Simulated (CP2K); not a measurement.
**Energy of CsSnI₃ along an even scaling of the cell**

System: CsSnI₃ (5 atoms in the cell).
Method: Kohn-Sham DFT of a periodic cell, PBEsol, GTH-PBE with UZH-TZVP basis, no spin polarisation (CP2K 2026.2).

The 6 runs differ only in the geometry, by an even scaling of the cell at fixed fractional positions. The structure derives from an entry of the Crystallography Open Database.

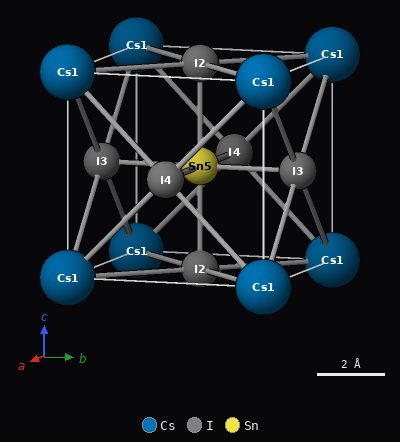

Figure 1. The structure of run 4 (ball-and-stick view of the cell of the calculation, seen slightly off an axis; atoms are numbered from 1 in the order of the input).

**Input of run 4**
```
&GLOBAL
  PROJECT cssni3_eos
  RUN_TYPE ENERGY_FORCE
  PRINT_LEVEL LOW
&END GLOBAL
&FORCE_EVAL
  METHOD QS
  STRESS_TENSOR ANALYTICAL
  &DFT
    BASIS_SET_FILE_NAME BASIS_MOLOPT_UZH
    POTENTIAL_FILE_NAME POTENTIAL_UZH
    WFN_RESTART_FILE_NAME previous-RESTART.kp
    &MGRID
      CUTOFF 450
      REL_CUTOFF 60
      NGRIDS 5
    &END MGRID
    &QS
      METHOD GPW
      EPS_DEFAULT 1.0E-10
    &END QS
    &KPOINTS
      SCHEME MONKHORST-PACK 5 5 5
      GAMMA_CENTERED T
      SYMMETRY T
      SYMMETRY_BACKEND SPGLIB
    &END KPOINTS
    &SCF
      SCF_GUESS RESTART
      EPS_SCF 1.0E-6
      MAX_SCF 100
      ADDED_MOS 16
      CHOLESKY OFF
      EPS_EIGVAL 1.0E-7
      &DIAGONALIZATION ON
        ALGORITHM STANDARD
      &END DIAGONALIZATION
      &MIXING ON
        METHOD BROYDEN_MIXING
        ALPHA 0.4
        BETA 1.5
        NBUFFER 8
      &END MIXING
      &SMEAR ON
        METHOD FERMI_DIRAC
        ELECTRONIC_TEMPERATURE [K] 300.557
      &END SMEAR
    &END SCF
    &XC
      &XC_FUNCTIONAL
        &GGA_X_PBE_SOL
        &END GGA_X_PBE_SOL
        &GGA_C_PBE_SOL
        &END GGA_C_PBE_SOL
      &END XC_FUNCTIONAL
    &END XC
    &PRINT
      &KPOINTS ON
      &END KPOINTS
      &MULLIKEN ON
      &END MULLIKEN
      &MO ON
        ENERGIES T
        OCCUPATION_NUMBERS T
        &EACH
          QS_SCF 0
        &END EACH
        ADD_LAST NUMERIC
      &END MO
    &END PRINT
  &END DFT
  &SUBSYS
    &CELL
      A 6.2467985487 0.0000000000 0.0000000000
      B 0.0000000000 6.2467985487 0.0000000000
      C 0.0000000000 0.0000000000 6.2467985487
      PERIODIC XYZ
    &END CELL
    &COORD
      SCALED
      Cs  0.0000000000 0.0000000000 0.0000000000
      I   0.5000000000 0.5000000000 0.0000000000
      I   0.5000000000 0.0000000000 0.5000000000
      I   0.0000000000 0.5000000000 0.5000000000
      Sn  0.5000000000 0.5000000000 0.5000000000
    &END COORD
    &KIND Cs
      BASIS_SET TZVP-MOLOPT-PBE-GTH-q9
      POTENTIAL GTH-PBE-q9
    &END KIND
    &KIND I
      BASIS_SET TZVP-MOLOPT-PBE-GTH-q7
      POTENTIAL GTH-PBE-q7
    &END KIND
    &KIND Sn
      BASIS_SET TZVP-MOLOPT-PBE-GTH-q4
      POTENTIAL GTH-PBE-q4
    &END KIND
    &PRINT
      &ATOMIC_COORDINATES ON
      &END ATOMIC_COORDINATES
      &CELL ON
      &END CELL
    &END PRINT
  &END SUBSYS
  &PRINT
    &FORCES ON
    &END FORCES
    &STRESS_TENSOR ON
    &END STRESS_TENSOR
  &END PRINT
&END FORCE_EVAL
```

Command:
```bash
OMP_NUM_THREADS=1 mpirun -n 2 cp2k.psmp -i cssni3_eos.inp -o cssni3_eos.out
```

Lattice vectors (Å) and fractional positions of run 4:
```
   6.246799    0.000000    0.000000
   0.000000    6.246799    0.000000
   0.000000    0.000000    6.246799
Cs  0.000000  0.000000  0.000000
I   0.500000  0.500000  0.000000
I   0.500000  0.000000  0.500000
I   0.000000  0.500000  0.500000
Sn  0.500000  0.500000  0.500000
```

Run 5 differs from it as follows:
```diff
-      A 6.2467985487 0.0000000000 0.0000000000
-      B 0.0000000000 6.2467985487 0.0000000000
-      C 0.0000000000 0.0000000000 6.2467985487
+      A 6.2873633123 0.0000000000 0.0000000000
+      B 0.0000000000 6.2873633123 0.0000000000
+      C 0.0000000000 0.0000000000 6.2873633123
```

**Results, with one run withheld**

| run | volume per atom (Å³) | free energy per atom, from the lowest run given (meV) | pressure (GPa) | gap on the mesh (eV) |
| --- | --- | --- | --- | --- |
| 1 | 44.929 | 10.84 | 1.29 | 1.67 |
| 2 | 45.885 | 4.52 | 0.84 | 1.68 |
| 3 | 46.841 | 0.78 | 0.43 | 1.70 |
| 4 | 48.753 | 0.00 | −0.27 | 1.73 |
| 5 | 49.709 | ? | ? | ? |
| 6 | 50.665 | 6.61 | −0.82 | 1.77 |

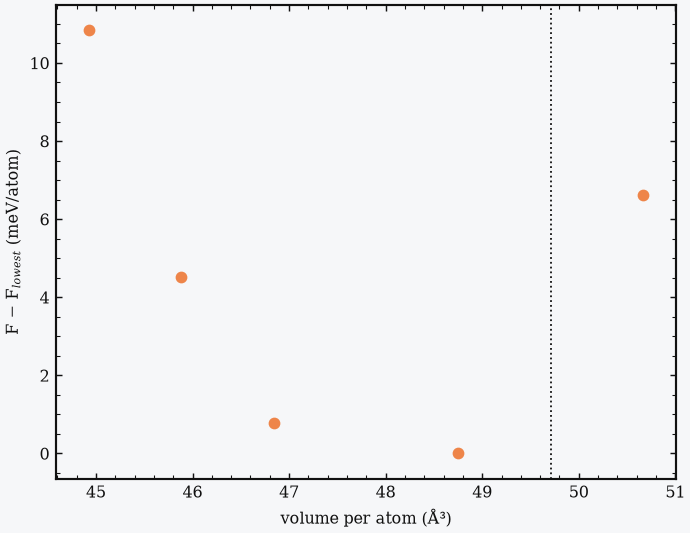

Figure 2. Free energy per atom of the runs given; the dotted line marks run 5.

What should run 5 give?

A cubic polynomial in V^(−2/3) (the Birch–Murnaghan form), fitted to the 5 runs given, misses them by under 0.01 meV per atom. With x = V^(−2/3) − 0.07641 Å⁻², it reads F = −0.23943 + 1316.3 x + 1.006e+06 x² + 4.4277e+06 x³ (meV per atom). At run 5 it gives 2.48 meV per atom, and the run itself gives 2.48. The slope of the fit gives a pressure −dF/dV of −0.56 GPa there, and the run prints −0.56 GPa. The fit has its minimum at 47.962 Å³ per atom, where V d²F/dV² gives 17 GPa: the bulk modulus at this level, since symmetry fixes the shape and the positions. The gap on the mesh goes, without turning, from 1.67 eV in run 1 to 1.77 eV in run 6; run 5 has 1.75 eV. These are gaps of this functional on this mesh, which can miss the band edges; they aren't the measured gap.

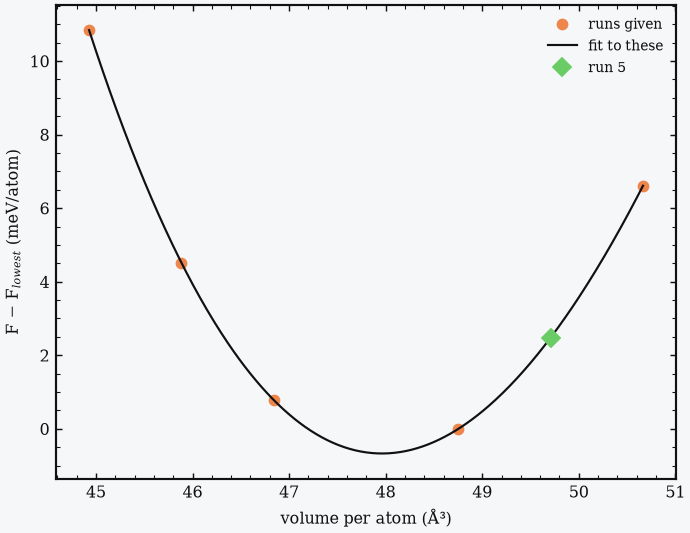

Figure 3. The fit and the withheld run.

**Some lines of the output (run 5)**
```
[...]
 CELL| Volume [angstrom^3]:                                           248.545366
 CELL_REF| Volume [angstrom^3]:                                       248.545366
                        Smear method:                                FERMI_DIRAC
  Step     Update method      Time    Convergence         Total energy    Change
  Fermi energy:                                                 0.08257563233838
  Total energy:                                               -58.03849422232382
  Total energy (extrapolated to T->0):                        -58.03849422232382
 MO| E(Fermi):            0.082576 a.u.          2.246997 eV
 MO| Band gap:            0.083000 a.u.          2.258556 eV
 MO| Band gap:            0.088220 a.u.          2.400584 eV
 MO| Band gap:            0.106773 a.u.          2.905450 eV
 MO| Band gap:            0.111761 a.u.          3.041184 eV
```

Timing: 6 timed runs behind this (PBEsol single point; inputs of 5 atoms) needed 15 to 32 s of wall time each (median 26 s), on 2 MPI ranks of Intel Xeon at 2.7 GHz. The hosts were shared, so the times are rough.
